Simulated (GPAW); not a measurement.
System: Na, space group Im-3m (No. 229).

Input file:
```
from ase.eos import EquationOfState
from ase.io import Trajectory, read
from ase.units import GPa
from gpaw import GPAW, PW

atoms = read('Na.xyz')

traj = Trajectory('eos.traj', 'w')
volumes, energies = [], []
for x in [0.94, 0.96, 0.98, 1.0, 1.02, 1.04, 1.06]:
    a = atoms.copy()
    a.set_cell(atoms.cell * x**(1 / 3), scale_atoms=True)
    calc = GPAW(mode=PW(800),
                xc='PBE',
                kpts={'size': (7, 7, 7), 'gamma': True},
                occupations={'name': 'fermi-dirac', 'width': 0.05},
                setups={'Na': '1'},
                nbands=-7,
                convergence={'density': 1e-05, 'energy': 1e-05},
                maxiter=150,
                txt=f'eos-{x:.2f}.txt')
    a.calc = calc
    energies.append(a.get_potential_energy(force_consistent=True))
    volumes.append(a.get_volume())
    p = -a.get_stress()[:3].mean() / GPa
    calc.write(f'eos-{x:.2f}.gpw')
    traj.write(a)
    print(f'{x:.2f} {volumes[-1]:10.4f} A^3 {energies[-1]:14.6f} eV {p:9.3f} GPa', flush=True)

v0, e0, B = EquationOfState(volumes, energies, eos='birchmurnaghan').fit()
print(f'V0 = {v0:.4f} A^3, E0 = {e0:.6f} eV, B0 = {B / GPa:.2f} GPa')
```

Run as:
```bash
OMP_NUM_THREADS=1 python run.py
```

Calculation (GPAW 26.7.0): PAW DFT in plane waves, on a grid or in atomic orbitals, no spin polarisation; energies at scaled volumes of the given cell, shape and fractions fixed, counted from the fit's minimum, third-order Birch-Murnaghan fit. Level: PBE.

k mesh 7×7×7; occupations Fermi–Dirac; smearing width 0.05 eV; potentials GPAW PAW data sets (gpaw data 1.2.1), other valence; wave cutoff 800 eV; program settings basis pw.

Predict the energy and pressure against volume. The volume takes the values 36.90, 37.69, 38.47, 39.26, 40.04, 40.83, 41.61 Å³/atom.

A third-order Birch–Murnaghan fit gives V0 = 36.96 Å³/atom, B0 = 7.8 GPa and B′ = 3.7. The energy rises from 0.00 meV/atom at volume 36.90 Å³/atom to 11.87 meV/atom at 41.61 Å³/atom. The pressure falls from 0.01 GPa at volume 36.90 Å³/atom to −0.75 GPa at 41.61 Å³/atom.

| volume (Å³/atom) | energy (meV/atom) | pressure (GPa) |
| --- | --- | --- |
| 36.90 | 0.00 | 0.01 |
| 37.69 | 0.34 | −0.15 |
| 38.47 | 1.42 | −0.29 |
| 39.26 | 3.17 | −0.42 |
| 40.04 | 5.54 | −0.54 |
| 40.83 | 8.45 | −0.65 |
| 41.61 | 11.87 | −0.75 |

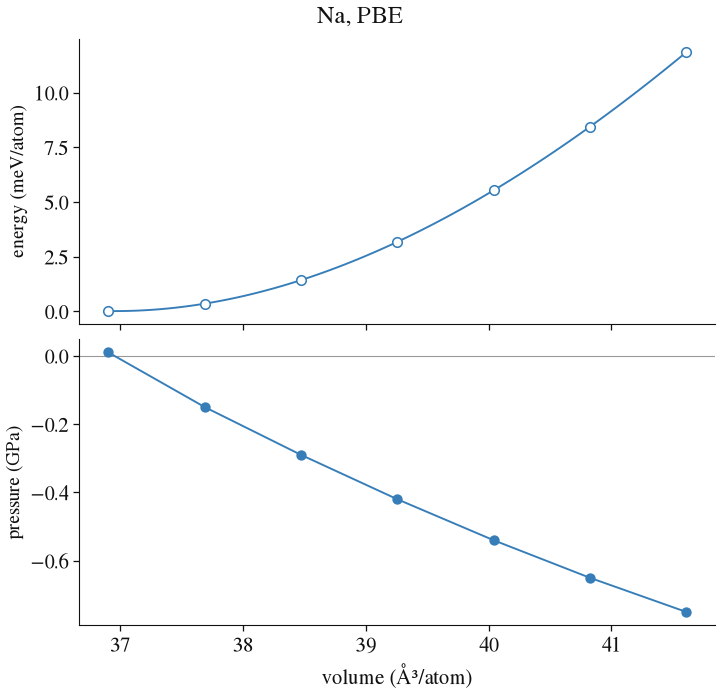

Limits of the calculation: the fit and the printed pressures don't fully agree, or the minimum lies near the end of the range.

Cost: the PBE equation of state behind this took 26 s on one thread of Arm Neoverse V1. The host was shared with other jobs.
